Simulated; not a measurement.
# Formation energy and levels of the complex C_Si-V_C in SiC (F-43m)

Aim: at which Fermi levels does C_Si-V_C in SiC (F-43m) change its charge? The model is a cell of 64 host atoms with 1 site emptied and 1 C put on a site of the host.

Calculated with an electronic-structure code; place-levels on LDA runs: charge-transition levels and formation energies with image-charge correction and potential alignment at the atomic sites.

**Measured values to reproduce.**

For SiC, cubic 3C zincblende (literature value), “Insight into the structural, elastic and electronic properties of a new orthorhombic 6O-SiC polytype” (2020, pmc:7200658) quotes earlier work: band gap (indirect gap) 2.4 eV [literature value; measurement temperature and method not stated].

**1. Set-up**

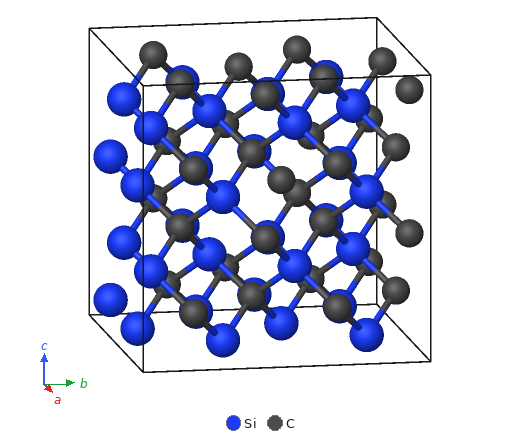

Start, viewed slightly off an axis; silicon blue, carbon dark grey. Bonds to atoms that aren't drawn are left out.

The cell holds 63 atoms: 31 Si and 32 C. Its edges and angles: a = 8.658 Å, b = 8.658 Å, c = 8.658 Å, α = 90.0°, β = 90.0°, γ = 90.0°. It derives from SiC (space group F-43m). Nearest the centre at fractional (0.438, 0.438, 0.438): C56 at 0.94 Å, C30 at 2.36 Å, C45 at 2.36 Å, C52 at 2.36 Å, Si33 at 2.36 Å, Si11 at 2.36 Å, Si18 at 2.36 Å, Si27 at 3.20 Å.

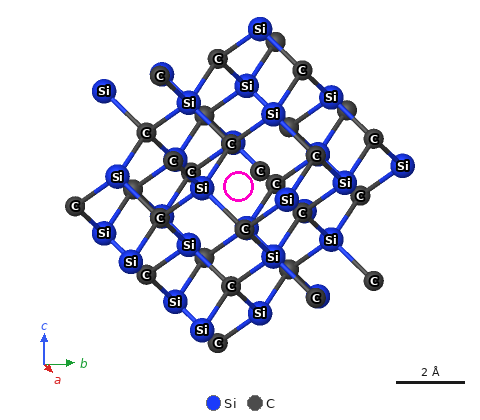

The atoms within 5 Å of the centre. A ring marks the centre wherever it is empty.

Screening for the image-charge correction: ε∞ = 7.06, ε0 = 10.43, computed on the host (DFPT, PBEsol, on the r2SCAN cell), and a cell off the functional's own equilibrium shifts the ionic part.

The cell's shortest repeat is 8.7 Å.

**2. The runs of each charge state**

Levels follow from differences of total energies between charge states, each relaxed by itself.

Each atom starts 0.05 Å or so off its site in a random direction: a symmetric start keeps its symmetry, and would miss off-centre moves and Jahn–Teller distortions. Forces are taken at the zone centre alone. The cell holds 1 electron fewer than the neutral one, with a uniform background that keeps it neutral on the whole. The electron count is odd, so at least one spin is unpaired; this run locks the moment at 1 μB.

The sampling was tested on the host first: at the k-points planned (1x1x1 Gamma-centred) its energy lies 0.066 eV an atom from the dense-mesh value, so the final energies take a denser sampling.

One state's input; the others differ in charge, spin, start and seed, and in occupations where the table says so.

The input, qp1_M1.relax_smeared/input.yaml:

```yaml
crystal:
  lattice:
    - [8.65794604, 0.0, 0.0]
    - [0.0, 0.0, -8.65794604]
    - [0.0, 8.65794604, 0.0]
  atoms:
    - { symbol: Si, position: [0.0, 0.0, 0.0] }
    - { symbol: Si, position: [0.0, 0.25, 0.25] }
[... 8 atom lines left out ...]
    - { symbol: Si, position: [0.25, 0.25, 0.5] }
[... 1 atom line left out ...]
    - { symbol: C, position: [0.125, 0.375, 0.625] }
    - { symbol: C, position: [0.375, 0.125, 0.625] }
[... 3 atom lines left out ...]
    - { symbol: Si, position: [0.25, 0.5, 0.25] }
[... 1 atom line left out ...]
    - { symbol: C, position: [0.125, 0.625, 0.375] }
[... 1 atom line left out ...]
    - { symbol: C, position: [0.375, 0.625, 0.125] }
[... 3 atom lines left out ...]
    - { symbol: Si, position: [0.25, 0.5, 0.75] }
    - { symbol: Si, position: [0.25, 0.75, 0.5] }
[... 2 atom lines left out ...]
    - { symbol: C, position: [0.375, 0.625, 0.625] }
[... 2 atom lines left out ...]
    - { symbol: Si, position: [0.5, 0.25, 0.25] }
[... 2 atom lines left out ...]
    - { symbol: C, position: [0.625, 0.125, 0.375] }
    - { symbol: C, position: [0.625, 0.375, 0.125] }
[... 2 atom lines left out ...]
    - { symbol: Si, position: [0.5, 0.0, 0.5] }
    - { symbol: Si, position: [0.5, 0.25, 0.75] }
[... 1 atom line left out ...]
    - { symbol: Si, position: [0.75, 0.25, 0.5] }
[... 1 atom line left out ...]
    - { symbol: C, position: [0.625, 0.375, 0.625] }
[... 3 atom lines left out ...]
    - { symbol: Si, position: [0.5, 0.75, 0.25] }
    - { symbol: Si, position: [0.75, 0.5, 0.25] }
[... 1 atom line left out ...]
    - { symbol: C, position: [0.625, 0.625, 0.375] }
[... 3 atom lines left out ...]
    - { symbol: C, position: [0.5, 0.5, 0.5] }
[... 6 atom lines left out ...]
    - { symbol: C, position: [0.875, 0.875, 0.875] }
  host:
    repeats: [2, 2, 2]
    atoms:
      - { symbol: Si, position: [0.0, 0.0, 0.0] }
      - { symbol: Si, position: [0.0, 0.5, 0.5] }
      # ... 6 more atoms of the perfect host
total_charge: 1
basis:
  ecutwfc: 420
  xc_grid: 2
hamiltonian:
  xc: lda
kpoints:
  mp_grid: { grid: [1, 1, 1] }
magnetization:
  spin_polarized: true
  initial_magnetization: 1
  spin_locking: { lock_magnetization: hard }
scf:
  occupations: { method: fermi_dirac, width: 0.01 }
  max_iter: 60
output:
  forces: true
  charged_corrections:
    epsilon: 7.06
    static_epsilon: 10.43
    defect_position: [0.4375, 0.4375, 0.4375]
relax:
  f_tol: 0.01
  max_steps: 80
  random_displacement: { amplitude: 0.05, seed: 5948 }
checkpoint:
  write: "../qp1_M1.relax_smeared.run"
  compress: false
  write_wavefunctions: true
  write_every: 100000
```

On the command line:

```bash
> dft run input.yaml --threads 4 --pin off --max-ram 9420MiB --backend cpu --events-out ev --progress --plain --runs-dir out
```

Defect states can disperse in a cell of this size, so the energy is taken again at a 2×2×2 shifted mesh, on the relaxed structure.

The run of this state that the levels use, under LDA:

The input, qp1_M1.point/input.yaml:

```yaml
crystal:
  checkpoint: "../qp1_M1.relax_smeared.run"
  host: checkpoint
total_charge: 1
basis:
  ecutwfc: 420
  xc_grid: 2
hamiltonian:
  xc: lda
kpoints:
  mp_grid: { grid: [2, 2, 2], shift: [0.5, 0.5, 0.5] }
magnetization:
  spin_polarized: true
  initial_magnetization: 1
  spin_locking: { lock_magnetization: hard }
scf:
  occupations: { method: fermi_dirac, width: 0.01 }
  max_iter: 60
output:
  forces: true
  eigenvalues: true
  charged_corrections:
    epsilon: 7.06
    static_epsilon: 10.43
    defect_position: [0.4375, 0.4375, 0.4375]
  eigenstates: { localisation: true }
  populations: true
  efg: {}
checkpoint:
  write: "../qp1_M1.point.run"
  compress: false
  write_wavefunctions: false
  write_every: 100000
```

Relaxations under LDA at the zone centre alone; times on 4 threads of Arm Neoverse V1, shared host:

```csv
charge,moment (μB),occupations,outcome,steps,largest displacement against the far atoms (Å),time
+1,1,fermi-dirac,converged,7,0.53,40 s
0,2,fermi-dirac,converged,15,0.53,69 s
0,0,fermi-dirac,converged,8,0.61,21 s
```

Single points under LDA at a 2×2×2 shifted mesh; times on 4 threads of Arm Neoverse V1, shared host:

```csv
charge,moment (μB),occupations,outcome,time
+1,1,fermi-dirac,converged,83 s
0,2,fermi-dirac,converged,1.7 min
0,0,fermi-dirac,converged,36 s
```

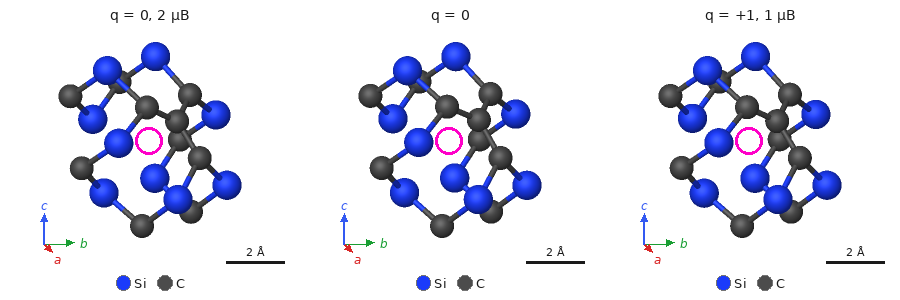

The structures near the centre after relaxation with LDA, by charge. A ring marks the centre wherever it is empty.

Distances (Å) from the ideal centre to the nearest atoms after relaxation with LDA:

```csv
charge,moment (μB),1.,2.,3.,4.,5.,6.
0,2,C 1.46,C 2.17,C 2.18,C 2.18,Si 2.41,Si 2.43
0,0,C 1.53,C 2.19,C 2.19,C 2.20,Si 2.42,Si 2.42
+1,1,C 1.46,C 2.17,C 2.18,C 2.18,Si 2.43,Si 2.44
```

**3. place-levels, LDA**

A charged cell interacts with its images and the background, and its potential has another zero than the host's. place-levels removes the first by a point-charge model, screened by the static dielectric constant since the ions have relaxed around the charge, and the second by comparing potentials at atoms far from the defect.

The host is a run of the defect-free crystal in the same cutoffs, grids and k-points, so that basis and sampling errors cancel in part in the differences. The host is run in a cell of 8 atoms on a matching mesh. Its band edges are searched through the zone by a band path, so the gap is smaller than, or equal to, that on the mesh. Chemical potentials are energies per atom of Si (diamond), run with the same functional and cutoff.

The input, levels.point.yaml:

```yaml
host:
  run: host.point.run
states: [qp1_M1.point.run, q0_M2.point.run, q0.point.run]
geometry_from:
  qp1_M1.point.run: qp1_M1.relax_smeared.run
  q0_M2.point.run: q0_M2.relax_smeared.run
  q0.point.run: q0.relax_smeared.run
chemical_potentials:
  Si:
    energy: -608.647425
    dataset: "<sha256 of the dataset>"
epsilon: 7.06
static_epsilon: 10.43
vertical:
  - { from: qp1_M1.point.run, to: qp1_M1.point_neutral.run }
```

On the command line:

```bash
> dft place-levels levels.point.yaml -- --threads 4 --pin off --max-ram 9420MiB
```

Numbers of over 12 decimals in the logs are rounded to 6 here.

Log:

```text
[... repeated set-up lines and file paths are left out, and long positions are rounded to six places ...]
(+1/0) 1.391 eV above the valence edge (+1.569 eV without the band-filling correction), in the conduction band
formation energy of charge +1: +5.199 eV with the Fermi level at the valence edge
formation energy of charge 0: +6.590 eV with the Fermi level at the valence edge
vertical +1 to 0: no energy, since no alignment is typed
  the change from vertical[0].from (qp1_M1.point.run) to vertical[0].to (qp1_M1.point_neutral.run): by its potential at epsilon 7.06 it stands at 0.364 0.364 0.364, with an rms radius of about 3.9 Å (2.3 2.3 2.3 Å across the planes of the cell's vectors); [...]
  edges by lda, gap 1.300 eV; the host is sampled to repeats of 24.49 Å
  the defect's cells are sampled to repeats of 24.49 Å, like sampling
  charge +1: -26666.0433 eV with its correction of -0.164 eV, at epsilon 10.43, aligned at sites: -0.3900 eV, mean over 32 atomic sites at or beyond 4.33 Å from the defect at [0.4375, 0.4375, 0.4375], with -0.007575 for the charge's moments and without [...]
  charge 0: +0.000 eV for its dipole among its images, +0.017 omitted
  charge 0: states[1] (q0_M2.point.run) stands 0.404 eV higher, with a moment of 2.00 μB against 0.00
  states[1] (q0_M2.point.run): levels filled in part (TS 0.002 eV): its energy is of no whole electron's
  of states[0] (qp1_M1.point.run): it parts from the run at its places by a charge that spreads by about 2.3 Å along one vector (1.5 Å or more is wide), by its potential at epsilon 7.06, taken for that of held ions (one typed too small widens it), where the [...]
  of states[2] (q0.point.run): a band-filling correction moves a carrier to the host's band edge, which changes its energy by -0.178 eV; its displacements don't fall off away from the defect: farther atoms stand 0.021 Å off the host's places. [...]
  of states[1] (q0_M2.point.run): its displacements don't fall off away from the defect: farther atoms stand 0.019 Å off the host's places. [...]
  of vertical[0].from (qp1_M1.point.run): its displacements don't fall off away from the defect: farther atoms stand 0.018 Å off the host's places. [...]
  vertical[0].to (qp1_M1.point_neutral.run): levels filled in part (TS 0.005 eV): its energy is of no whole electron's
  of vertical[0].to (qp1_M1.point_neutral.run): its displacements don't fall off away from the defect: farther atoms stand 0.018 Å off the host's places. [...]
```

It took 0.33 s on 4 threads of Arm Neoverse V1, shared host.

Levels between the charges placed, in eV above the valence top:

```csv
,gap (eV),(+1/0)
LDA,1.30,1.39
```

Corrections by state:

```csv
charge,moment (μB),image terms and alignment (eV),band filling (eV),ε used,"over the lowest of its charge, as the program ranks them, band filling apart (eV)"
+1,1.0,-0.164,-,10.43,0.000
0,0.0,0.000,-0.178,-,0.000
0,2.0,0.000,-,-,0.404
```

The charged structures listed were also run neutral, and place-levels reads from each pair, by the potential or the spins, how wide the charge is by which they differ; that can be the carrier of either run.

```csv
charge,rms radius (Å),spread where it is widest against the cell (Å),wide from (Å),reading
+1,3.9,2.27,1.50,wide
```

The neutral runs of these pairs need not share the spin of the lowest neutral state, and very wide values only mean spread over the cell.

From the program's caveats on the states, each cut to its opening words:

- charge +1 (1 μB): it parts from the run at its places by a charge that spreads by about 2.3 Å along one vector (1.5 Å or more is wide), by its potential at epsilon 7.06, taken [...]
- charge +1 (1 μB): the host's ions (past the first shell or, of a walk that freed a part, those that it held) aren't shown at rest: they stand up to 0.073 Å off their sites, 2.51 [...]
- charge +1 (1 μB): its displacements don't fall off away from the defect: farther atoms stand 0.018 Å off the host's places
- charge 0: a band-filling correction moves a carrier to the host's band edge, which changes its energy by -0.178 eV
- charge 0: its displacements don't fall off away from the defect: farther atoms stand 0.021 Å off the host's places
- charge 0 (2 μB): its displacements don't fall off away from the defect: farther atoms stand 0.019 Å off the host's places
- charge 0 (2 μB): its moments are held at its close (magnetization.spin_locking), by a field of 0.156 eV a Bohr magneton, and its energy and levels are of the state that this [...]

The host's formation energy from the elements is -0.280 eV per atom; it sets how far the chemical potentials can move.

Limit set by the element alone; other compounds of these elements are not counted. Chemical potentials from the elements' reference states: C 0.00 eV, Si -0.56 eV. Formation energies (C-rich), with the Fermi level at the valence top and at the conduction bottom (gap 1.30 eV):

```csv
charge,at valence top (eV),at conduction bottom (eV),correction included (eV)
+1,4.64,5.94,-0.16
0,6.03,6.03,-0.18
```

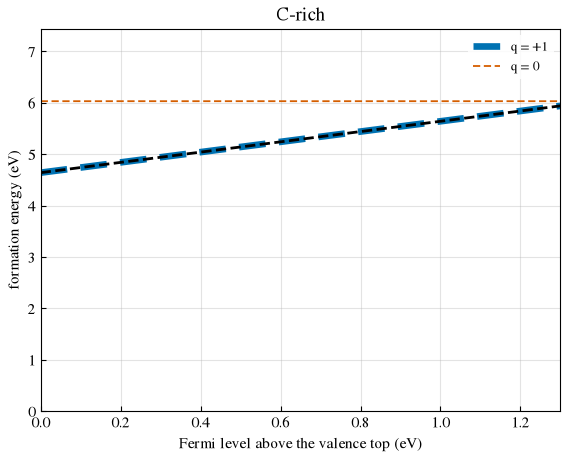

Formation energy against Fermi level; the thick line follows the lowest charge state.

Limit set by the element alone; other compounds of these elements are not counted. Chemical potentials from the elements' reference states: Si 0.00 eV, C -0.56 eV. Formation energy by charge state (Si-rich; gap 1.30 eV):

```csv
charge,at valence top (eV),at conduction bottom (eV),correction included (eV)
+1,5.20,6.50,-0.16
0,6.59,6.59,-0.18
```

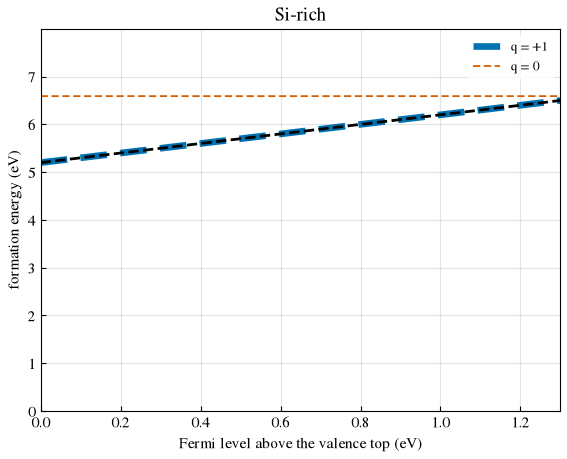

Formation energy against Fermi level; the thick line follows the lowest charge state.

Charge transition levels, in eV, zero at the valence-band top of the host:

```csv
,conduction bottom,valence top
C_Si-V_C,1.30,0.00
```

```csv
,level,energy (eV)
C_Si-V_C,(+1/0),1.39
```

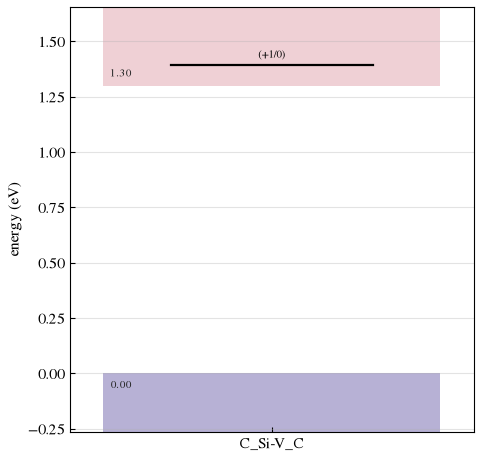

Charge transition levels. Shaded: valence and conduction bands.

**4. Results**

```
gap of the host                                                          : 1.30 eV (LDA)
level (plus 1/0)                                                         : 1.39 eV above the valence top, past the conduction bottom (1.57 eV above the valence top without the band-filling term)
lowest of the charges placed, just above the valence top (0.02 eV)       : +1
lowest of the charges placed, just below the conduction bottom (0.02 eV) : +1
lowest formation energy at mid-gap of the charges run, C-rich            : 5.29 eV
lowest formation energy at mid-gap of the charges run, Si-rich           : 5.85 eV
```

Of the charges placed (0 and +1), +1 is the lowest from 0.02 eV above the valence top to 0.02 eV below the conduction bottom, a gap of 1.30 eV. Charges above +1 and below 0 were not placed, so these runs say nothing of levels that involve them. States placed: +1 at 1 μB; 0 at 0 μB and 2 μB. Other spin states or structures, where not listed, weren't placed. The program finds carriers beyond a band edge of the host and adds a band-filling term at charge 0 (-0.18 eV); steps to such a charge show no bound level, and a defect level inside a band would be read the same way. Keep in mind: the images are only 8.7 Å apart; LDA makes the gap too small and tends to spread out bound carriers; force components of up to 0.53 eV/Å remain in a run at the final settings.

Computed beside measured:

| quantity | measured | LDA |
| --- | --- | --- |
| band gap (least gap of the host) (eV) | 2.4 | 1.30 (-1.10 eV) |

Measured values from pmc:7200658 (2020).

How well it matches: The band gap is off by -1.10 eV: a clear miss. Local and semilocal functionals usually give gaps below the measured ones. Zero-point and thermal motion shift the measured gap.

[Logs are printed without paths, hosts, clocks, repeated set-up lines and the standing remarks that a program may print on its own settings, such as how far it seeks lower states.]

[Hosts, paths, dates, database ids (printed as entryN), source tags and the programs' standing remarks are cut or masked in the printed files.]

[Where a table of states has a column of steps, it counts the stored structures, which are thinned; the runs took as many ionic steps or more.]

[A defect's name tells the site on which it was built; relaxed atoms can leave that site.]

[For some hosts the program warned that the k-mesh of the response run may be too coarse for force constants and the static dielectric constant; such warnings are not shown here.]
